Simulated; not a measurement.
# Run report: C2H6F2Si, molecular dynamics (part 1 of 3)

C2H6F2Si, SMILES CC[SiH](F)F, computed with RKS BLYP/def2-SVP.

The geometry comes from this level: PBE0-D4/def2-TZVP. Figures and captions count atoms from 1; the log counts them from 0 in places.

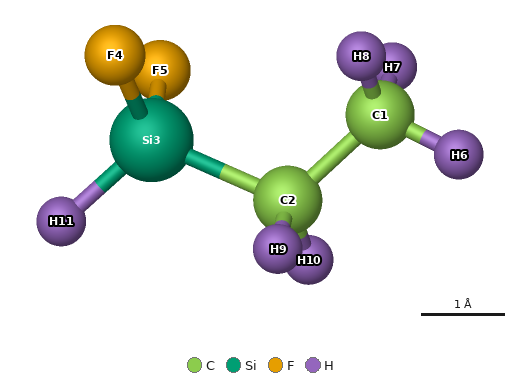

*The input geometry (ball-and-stick view, seen at a tilt; atoms are numbered from 1 in the order of the input).*

Summary:

- outcome: finished
- mean temperature over the second half: 490 K
- trajectory: 50 steps, 25 fs
- ensemble: nvt_langevin
- temperature in the input: 700 K
- time step: 0.5 fs
- potential energy (last step): −15475.7051 eV
- SCF solution under orbital rotations (last step): stable
- largest force (length of the vector) (last step): 3.813 eV/Å
- dipole moment (last step): 2.83 D
- hardware: 4 threads of Arm Neoverse V1, 23 GiB of memory available, shared host
- wall time: 52 s (CPU time 3.3 min)
- peak memory: 0.14 GiB

So short a trajectory is not equilibrated. The logged temperature at the start can lie below the typed one, since it is counted over all degrees of freedom.

Input file:
```yaml
crystal:
  periodic: [false, false, false]
  atoms:
    - {symbol: C, position_ang: [-0.862061, 0.774630, -0.807148]}
    - {symbol: C, position_ang: [-0.303317, -0.565431, -0.327600]}
    - {symbol: Si, position_ang: [1.009935, -0.417981, 0.961944]}
    - {symbol: F, position_ang: [2.222988, 0.448617, 0.402365]}
    - {symbol: F, position_ang: [0.441804, 0.367058, 2.225503]}
    - {symbol: H, position_ang: [-1.633143, 0.631181, -1.566973]}
    - {symbol: H, position_ang: [-1.308567, 1.336096, 0.016240]}
    - {symbol: H, position_ang: [-0.078814, 1.398094, -1.243510]}
    - {symbol: H, position_ang: [0.119053, -1.131838, -1.166012]}
    - {symbol: H, position_ang: [-1.102018, -1.193475, 0.084442]}
    - {symbol: H, position_ang: [1.559339, -1.703953, 1.441247]}
basis:
  gaussian: {orbitals: def2-SVP}
hamiltonian: {xc: {name: BLYP}}
md: {timestep: 0.5 fs, n_steps: 50, ensemble: nvt_langevin, temperature: 700, initial_velocities: maxwell_boltzmann, friction: 0.01, seed: 949}
```

Run as:
```bash
dft run in.yaml --threads 4 --pin off --events-out ev --progress --plain --max-ram 10444MiB
```

What the program printed:
```
Functional definition: BLYP
  name "BLYP"
  cite "Becke, Phys. Rev. A 38, 3098 (1988) doi:10.1103/PhysRevA.38.3098"
  cite "Lee, Yang & Parr, Phys. Rev. B 37, 785 (1988) doi:10.1103/PhysRevB.37.785"
  parameter beta = 0.0042
  parameter a = 0.04918
  parameter b = 0.132
  parameter c = 0.2533
  parameter d = 0.349
  exchange = b88_x(beta = beta)
  correlation = lyp_c(a = a, b = b, c = c, d = d)
1156 factors; their error is unknown
mean field evaluation 1: about -15464.3306 eV, gradient 7.4e1 eV
mean field evaluation 2: about -15443.1119 eV, gradient 1.2e2 eV
mean field evaluation 4: about -15476.2347 eV, gradient 6.2e0 eV
mean field evaluation 8: about -15476.2370 eV, gradient 2.4e-1 eV
mean field evaluation 16: about -15476.2371 eV, gradient 5.6e-5 eV
mean field -15476.23709733 eV, -568.7412231566 hartree, gradient 5.6e-5 eV, S^2 0.000000; 0 other end points of the search recorded, 0 dependent functions left out
the calculation of the forces begins
reference -15476.23740675 eV, -568.7412345277 hartree; 25, 25 occupied and 79, 79 virtual orbitals, 1156 factors
md step     0: t =     0.00 fs  T =   636.4 K  F+E_penalty+E_count = -15476.23709733 eV  E_kin = 0.904820 eV  (27 SCF iters)
these checks for a lower state are left out or cut short: starts, cluster_reference, orbital_swaps, neighbouring_geometries, increment
1156 factors; their error is unknown
mean field -15476.22026430 eV, -568.7406045543 hartree, gradient 1.3e-5 eV, S^2 0.000000; 0 other end points of the search recorded, 0 dependent functions left out
the calculation of the forces begins
reference -15476.22057394 eV, -568.7406159332 hartree; 25, 25 occupied and 79, 79 virtual orbitals, 1156 factors
md step     1: t =     0.50 fs  T =   635.2 K  F+E_penalty+E_count = -15476.22026430 eV  E_kin = 0.903140 eV  (30 SCF iters)
[... from here on the SCF iterations and repeated set-up lines of each step are left out, up to the last step ...]
md step     2: t =     1.00 fs  T =   567.2 K  F+E_penalty+E_count = -15476.18074071 eV  E_kin = 0.806546 eV  (30 SCF iters)
md step     3: t =     1.50 fs  T =   534.5 K  F+E_penalty+E_count = -15476.12718578 eV  E_kin = 0.759930 eV  (30 SCF iters)
md step     4: t =     2.00 fs  T =   522.5 K  F+E_penalty+E_count = -15476.06547685 eV  E_kin = 0.742953 eV  (30 SCF iters)
md step     5: t =     2.50 fs  T =   480.2 K  F+E_penalty+E_count = -15476.00042700 eV  E_kin = 0.682798 eV  (30 SCF iters)
md step     6: t =     3.00 fs  T =   423.8 K  F+E_penalty+E_count = -15475.93585745 eV  E_kin = 0.602621 eV  (29 SCF iters)
md step     7: t =     3.50 fs  T =   359.4 K  F+E_penalty+E_count = -15475.87440254 eV  E_kin = 0.510992 eV  (29 SCF iters)
md step     8: t =     4.00 fs  T =   326.8 K  F+E_penalty+E_count = -15475.82050360 eV  E_kin = 0.464704 eV  (29 SCF iters)
md step     9: t =     4.50 fs  T =   309.4 K  F+E_penalty+E_count = -15475.77367466 eV  E_kin = 0.439969 eV  (29 SCF iters)
md step    10: t =     5.00 fs  T =   289.3 K  F+E_penalty+E_count = -15475.73852547 eV  E_kin = 0.411341 eV  (29 SCF iters)
md step    11: t =     5.50 fs  T =   292.7 K  F+E_penalty+E_count = -15475.71842493 eV  E_kin = 0.416113 eV  (29 SCF iters)
md step    12: t =     6.00 fs  T =   256.7 K  F+E_penalty+E_count = -15475.70911345 eV  E_kin = 0.364930 eV  (29 SCF iters)
md step    13: t =     6.50 fs  T =   247.4 K  F+E_penalty+E_count = -15475.71261118 eV  E_kin = 0.351737 eV  (29 SCF iters)
md step    14: t =     7.00 fs  T =   289.1 K  F+E_penalty+E_count = -15475.72738025 eV  E_kin = 0.411072 eV  (29 SCF iters)
md step    15: t =     7.50 fs  T =   308.0 K  F+E_penalty+E_count = -15475.74740881 eV  E_kin = 0.437893 eV  (29 SCF iters)
md step    16: t =     8.00 fs  T =   356.2 K  F+E_penalty+E_count = -15475.77020032 eV  E_kin = 0.506488 eV  (29 SCF iters)
md step    17: t =     8.50 fs  T =   379.4 K  F+E_penalty+E_count = -15475.79227903 eV  E_kin = 0.539459 eV  (29 SCF iters)
md step    18: t =     9.00 fs  T =   397.2 K  F+E_penalty+E_count = -15475.80974727 eV  E_kin = 0.564772 eV  (30 SCF iters)
md step    19: t =     9.50 fs  T =   452.5 K  F+E_penalty+E_count = -15475.82958968 eV  E_kin = 0.643383 eV  (29 SCF iters)
md step    20: t =    10.00 fs  T =   479.8 K  F+E_penalty+E_count = -15475.85676723 eV  E_kin = 0.682243 eV  (30 SCF iters)
md step    21: t =    10.50 fs  T =   512.6 K  F+E_penalty+E_count = -15475.89062656 eV  E_kin = 0.728826 eV  (30 SCF iters)
md step    22: t =    11.00 fs  T =   567.5 K  F+E_penalty+E_count = -15475.93497201 eV  E_kin = 0.806921 eV  (31 SCF iters)
md step    23: t =    11.50 fs  T =   589.8 K  F+E_penalty+E_count = -15475.98415145 eV  E_kin = 0.838634 eV  (31 SCF iters)
md step    24: t =    12.00 fs  T =   631.2 K  F+E_penalty+E_count = -15476.02225384 eV  E_kin = 0.897544 eV  (30 SCF iters)
md step    25: t =    12.50 fs  T =   671.3 K  F+E_penalty+E_count = -15476.04692930 eV  E_kin = 0.954471 eV  (30 SCF iters)
md step    26: t =    13.00 fs  T =   646.0 K  F+E_penalty+E_count = -15476.05572421 eV  E_kin = 0.918592 eV  (31 SCF iters)
md step    27: t =    13.50 fs  T =   635.8 K  F+E_penalty+E_count = -15476.04593236 eV  E_kin = 0.904073 eV  (30 SCF iters)
md step    28: t =    14.00 fs  T =   621.1 K  F+E_penalty+E_count = -15476.02144271 eV  E_kin = 0.883066 eV  (31 SCF iters)
md step    29: t =    14.50 fs  T =   633.1 K  F+E_penalty+E_count = -15475.98583954 eV  E_kin = 0.900109 eV  (30 SCF iters)
md step    30: t =    15.00 fs  T =   595.0 K  F+E_penalty+E_count = -15475.94080372 eV  E_kin = 0.845950 eV  (30 SCF iters)
md step    31: t =    15.50 fs  T =   534.1 K  F+E_penalty+E_count = -15475.89309175 eV  E_kin = 0.759437 eV  (30 SCF iters)
md step    32: t =    16.00 fs  T =   520.1 K  F+E_penalty+E_count = -15475.84628737 eV  E_kin = 0.739510 eV  (31 SCF iters)
md step    33: t =    16.50 fs  T =   454.5 K  F+E_penalty+E_count = -15475.80532703 eV  E_kin = 0.646192 eV  (30 SCF iters)
md step    34: t =    17.00 fs  T =   454.3 K  F+E_penalty+E_count = -15475.77152258 eV  E_kin = 0.645992 eV  (30 SCF iters)
md step    35: t =    17.50 fs  T =   456.1 K  F+E_penalty+E_count = -15475.74009141 eV  E_kin = 0.648546 eV  (30 SCF iters)
md step    36: t =    18.00 fs  T =   417.6 K  F+E_penalty+E_count = -15475.71326698 eV  E_kin = 0.593760 eV  (31 SCF iters)
md step    37: t =    18.50 fs  T =   453.8 K  F+E_penalty+E_count = -15475.69091351 eV  E_kin = 0.645175 eV  (31 SCF iters)
md step    38: t =    19.00 fs  T =   452.8 K  F+E_penalty+E_count = -15475.66910118 eV  E_kin = 0.643800 eV  (29 SCF iters)
md step    39: t =    19.50 fs  T =   420.7 K  F+E_penalty+E_count = -15475.64895877 eV  E_kin = 0.598134 eV  (32 SCF iters)
md step    40: t =    20.00 fs  T =   404.3 K  F+E_penalty+E_count = -15475.63455142 eV  E_kin = 0.574806 eV  (31 SCF iters)
md step    41: t =    20.50 fs  T =   414.5 K  F+E_penalty+E_count = -15475.62450302 eV  E_kin = 0.589332 eV  (32 SCF iters)
md step    42: t =    21.00 fs  T =   428.5 K  F+E_penalty+E_count = -15475.61781043 eV  E_kin = 0.609325 eV  (31 SCF iters)
md step    43: t =    21.50 fs  T =   448.8 K  F+E_penalty+E_count = -15475.62064599 eV  E_kin = 0.638169 eV  (31 SCF iters)
md step    44: t =    22.00 fs  T =   453.7 K  F+E_penalty+E_count = -15475.63352926 eV  E_kin = 0.645065 eV  (30 SCF iters)
md step    45: t =    22.50 fs  T =   442.1 K  F+E_penalty+E_count = -15475.65293294 eV  E_kin = 0.628658 eV  (30 SCF iters)
md step    46: t =    23.00 fs  T =   440.7 K  F+E_penalty+E_count = -15475.67278955 eV  E_kin = 0.626583 eV  (30 SCF iters)
md step    47: t =    23.50 fs  T =   447.4 K  F+E_penalty+E_count = -15475.68729123 eV  E_kin = 0.636156 eV  (31 SCF iters)
md step    48: t =    24.00 fs  T =   460.7 K  F+E_penalty+E_count = -15475.69659972 eV  E_kin = 0.655047 eV  (30 SCF iters)
md step    49: t =    24.50 fs  T =   423.9 K  F+E_penalty+E_count = -15475.70319090 eV  E_kin = 0.602775 eV  (30 SCF iters)
these checks for a lower state are left out or cut short: starts, cluster_reference, orbital_swaps, neighbouring_geometries, increment
1156 factors; their error is unknown
mean field -15475.70480300 eV, -568.7216617009 hartree, gradient 1.6e-5 eV, S^2 0.000000; 0 other end points of the search recorded, 0 dependent functions left out
the calculation of the forces begins
reference -15475.70511438 eV, -568.7216731438 hartree; 25, 25 occupied and 79, 79 virtual orbitals, 1156 factors
1156 factors; their error is unknown
mean field evaluation 416: about -15475.7715 eV, gradient 1.6e0 eV
mean field -15475.70480300 eV, -568.7216617009 hartree, gradient 2.0e-5 eV, S^2 0.000000; 1 other end points of the search recorded, 0 dependent functions left out
the calculation of the forces begins
reference -15475.70511438 eV, -568.7216731438 hartree; 25, 25 occupied and 79, 79 virtual orbitals, 1156 factors
md step    50: t =    25.00 fs  T =   418.2 K  F+E_penalty+E_count = -15475.70480300 eV  E_kin = 0.594660 eV  (29 SCF iters)
```

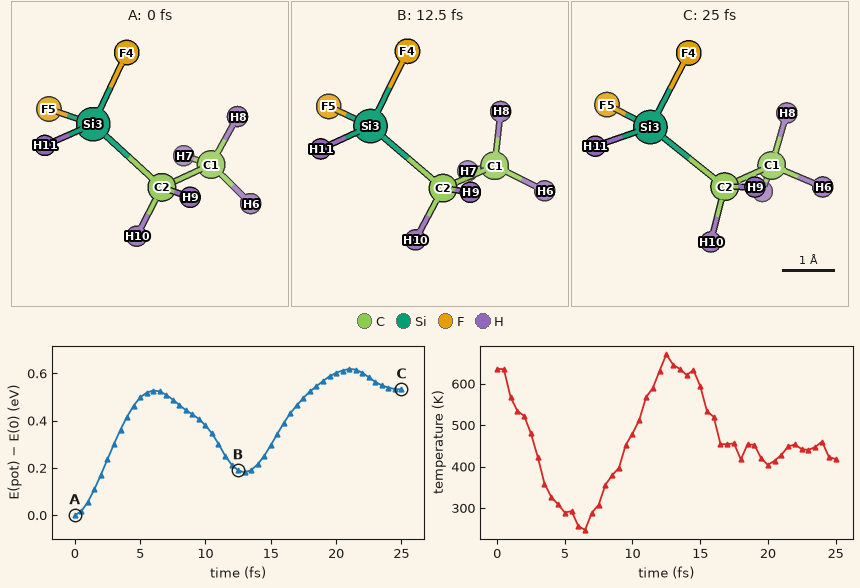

*Frames of the molecular dynamics (ball-and-stick, seen at a tilt) above the curves, on which the letters mark them.*

The trajectory kept here has 51 frames over 25 fs. The temperature starts at 636 K, ranges from 247 to 671 K and averages 490 K over the second half. The potential energy ends 0.532 eV above its first value. After an unweighted best fit of the last frame on the first, the root-mean-square displacement is 0.33 Å, and H7 has moved furthest (0.59 Å).

```
Total energy: -15475.70511438 eV, -568.7216731438 hartree
Atom 0 at    -0.894592     0.831259    -0.777522 Å, force    -0.997869    -0.066578    -1.874388 eV/Å
Atom 1 at    -0.283260    -0.527298    -0.373015 Å, force    -0.592161    -0.259664     0.957850 eV/Å
Atom 2 at     1.034004    -0.512522     0.987763 Å, force    -1.407943     3.249907     1.411906 eV/Å
Atom 3 at     2.213992     0.470163     0.376983 Å, force     0.016908    -0.717680     0.053421 eV/Å
Atom 4 at     0.490898     0.454463     2.310290 Å, force     0.467740    -1.304580    -1.496427 eV/Å
Atom 5 at    -1.109581     0.666324    -1.863975 Å, force    -0.301836     0.243727     0.113379 eV/Å
Atom 6 at    -1.892154     1.076755    -0.354431 Å, force     0.232525    -0.300109     0.426921 eV/Å
Atom 7 at    -0.358048     1.774618    -0.829985 Å, force     1.050245     0.313534     0.606975 eV/Å
Atom 8 at     0.266007    -0.958060    -1.232490 Å, force    -0.162272    -0.195151    -0.193292 eV/Å
Atom 9 at    -1.224945    -1.140362    -0.170973 Å, force     1.218211    -0.126230    -0.012850 eV/Å
Atom 10 at     1.509949    -1.713131     1.635111 Å, force     0.476451    -0.837175     0.006505 eV/Å
Dipole moment:    -0.219213    -0.411637    -0.358497 e Å
```

Trajectory as extended XYZ (Å, eV, eV/Å), 51 frames, from step=0 to step=50:
```
11
Properties=species:S:1:pos:R:3:forces:R:3 step=0 time_fs=0.0 energy=-15476.23710 temperature=636.4
C    -0.8621    0.7746   -0.8071   -0.0188  -0.0850  -0.0224
C    -0.3033   -0.5654   -0.3276    0.0297   0.0828   0.0329
Si    1.0099   -0.4180    0.9619   -0.2939  -1.4178  -0.3505
F     2.2230    0.4486    0.4024    1.2692   0.9021  -0.6153
F     0.4418    0.3671    2.2255   -0.6242   0.8151   1.3224
H    -1.6331    0.6312   -1.5670   -0.4069  -0.0330  -0.3990
H    -1.3086    1.3361    0.0162   -0.2285   0.3026   0.4126
H    -0.0788    1.3981   -1.2435    0.3915   0.3338  -0.2225
H     0.1191   -1.1318   -1.1660    0.1912  -0.3030  -0.4090
H    -1.1020   -1.1935    0.0844   -0.3889  -0.3320   0.1852
H     1.5593   -1.7040    1.4412    0.0796  -0.2656   0.0655
11
Properties=species:S:1:pos:R:3:forces:R:3 step=1 time_fs=0.5 energy=-15476.22026 temperature=635.2
C    -0.8653    0.7737   -0.8120   -0.4291   0.1586   0.7289
C    -0.3017   -0.5641   -0.3249   -0.3450   0.0392  -0.0469
Si    1.0095   -0.4175    0.9648   -0.1058  -1.6216  -0.5814
F     2.2225    0.4480    0.4023    1.2680   0.8949  -0.6055
F     0.4455    0.3651    2.2226   -0.7275   0.9413   1.5476
H    -1.6313    0.6674   -1.5826   -0.4254  -0.2009  -0.3663
H    -1.3199    1.3354    0.0311   -0.0076   0.0508  -0.0584
H    -0.0857    1.3973   -1.2313    0.6631   0.5272  -0.3035
H     0.1056   -1.1114   -1.1782    0.3095  -0.4539  -0.4308
H    -1.1005   -1.2047    0.0887   -0.2269  -0.1727   0.0807
H     1.5616   -1.7108    1.4407    0.0267  -0.1628   0.0355
11
Properties=species:S:1:pos:R:3:forces:R:3 step=2 time_fs=1.0 energy=-15476.18074 temperature=567.2
C    -0.8685    0.7733   -0.8166   -0.8189   0.3789   1.2801
C    -0.2997   -0.5627   -0.3228   -0.7282  -0.0141  -0.0965
Si    1.0091   -0.4173    0.9676    0.0924  -1.8021  -0.8185
F     2.2224    0.4478    0.4021    1.2463   0.8697  -0.5849
F     0.4493    0.3631    2.2199   -0.8278   1.0650   1.7690
H    -1.6321    0.7033   -1.5990   -0.3461  -0.3448  -0.2490
H    -1.3303    1.3351    0.0453    0.1780  -0.1516  -0.4614
H    -0.0889    1.3972   -1.2190    0.8581   0.6739  -0.3523
H     0.0938   -1.0912   -1.1894    0.4193  -0.6014  -0.4642
H    -1.1000   -1.2150    0.0927   -0.0516  -0.0110  -0.0295
H     1.5628   -1.7183    1.4400   -0.0214  -0.0625   0.0072
11
Properties=species:S:1:pos:R:3:forces:R:3 step=3 time_fs=1.5 energy=-15476.12719 temperature=534.5
C    -0.8718    0.7733   -0.8206   -1.1634   0.5860   1.6172
C    -0.2974   -0.5614   -0.3208   -1.0785  -0.0844  -0.1937
Si    1.0085   -0.4173    0.9703    0.3101  -1.9699  -1.0443
F     2.2225    0.4480    0.4016    1.2032   0.8291  -0.5550
F     0.4532    0.3611    2.2178   -0.9226   1.1832   1.9800
H    -1.6353    0.7378   -1.6166   -0.1778  -0.4735  -0.0501
H    -1.3409    1.3339    0.0581    0.3277  -0.3013  -0.7893
H    -0.0892    1.3980   -1.2069    0.9612   0.7615  -0.3619
H     0.0840   -1.0730   -1.2006    0.5012  -0.7073  -0.4563
H    -1.1000   -1.2244    0.0949    0.1094   0.1320  -0.1235
H     1.5640   -1.7265    1.4395   -0.0704   0.0445  -0.0230
11
Properties=species:S:1:pos:R:3:forces:R:3 step=4 time_fs=2.0 energy=-15476.06548 temperature=522.5
C    -0.8758    0.7740   -0.8238   -1.4029   0.7869   1.7736
C    -0.2953   -0.5605   -0.3188   -1.3811  -0.1639  -0.3541
Si    1.0081   -0.4176    0.9728    0.5110  -2.1110  -1.2545
F     2.2226    0.4485    0.4011    1.1563   0.7860  -0.5249
F     0.4570    0.3592    2.2162   -1.0091   1.2911   2.1711
H    -1.6383    0.7718   -1.6361    0.0304  -0.5990   0.1964
H    -1.3513    1.3315    0.0691    0.4329  -0.3951  -1.0360
H    -0.0864    1.3996   -1.1944    0.9704   0.7847  -0.3305
H     0.0753   -1.0563   -1.2130    0.5511  -0.7699  -0.3883
H    -1.1005   -1.2334    0.0962    0.2518   0.2550  -0.2041
H     1.5647   -1.7338    1.4392   -0.1108   0.1352  -0.0486
11
Properties=species:S:1:pos:R:3:forces:R:3 step=5 time_fs=2.5 energy=-15476.00043 temperature=480.2
C    -0.8801    0.7750   -0.8265   -1.5009   1.0262   1.7882
C    -0.2938   -0.5599   -0.3171   -1.6160  -0.2616  -0.5536
Si    1.0077   -0.4180    0.9755    0.6891  -2.2158  -1.4674
F     2.2227    0.4491    0.4009    1.1064   0.7408  -0.4953
F     0.4608    0.3575    2.2151   -1.0914   1.3941   2.3515
H    -1.6408    0.8047   -1.6567    0.2487  -0.7212   0.4620
H    -1.3603    1.3283    0.0779    0.4992  -0.4461  -1.2177
H    -0.0800    1.4025   -1.1824    0.8598   0.7193  -0.2545
H     0.0689   -1.0404   -1.2262    0.5662  -0.7985  -0.2615
H    -1.1008   -1.2423    0.0982    0.3787   0.3659  -0.2850
H     1.5652   -1.7392    1.4396   -0.1398   0.1970  -0.0665
11
Properties=species:S:1:pos:R:3:forces:R:3 step=6 time_fs=3.0 energy=-15475.93586 temperature=423.8
C    -0.8841    0.7761   -0.8291   -1.4375   1.3121   1.7041
C    -0.2929   -0.5596   -0.3153   -1.7819  -0.3454  -0.7651
Si    1.0074   -0.4185    0.9780    0.8524  -2.2867  -1.6816
F     2.2231    0.4496    0.4007    1.0523   0.6952  -0.4663
F     0.4647    0.3560    2.2141   -1.1682   1.4912   2.5225
H    -1.6423    0.8359   -1.6767    0.4508  -0.8398   0.7094
H    -1.3674    1.3242    0.0835    0.5268  -0.4590  -1.3293
H    -0.0699    1.4076   -1.1709    0.6310   0.5620  -0.1464
H     0.0647   -1.0258   -1.2383    0.5631  -0.8142  -0.1160
H    -1.1002   -1.2504    0.1008    0.4722   0.4523  -0.3569
H     1.5664   -1.7428    1.4392   -0.1610   0.2323  -0.0745
```
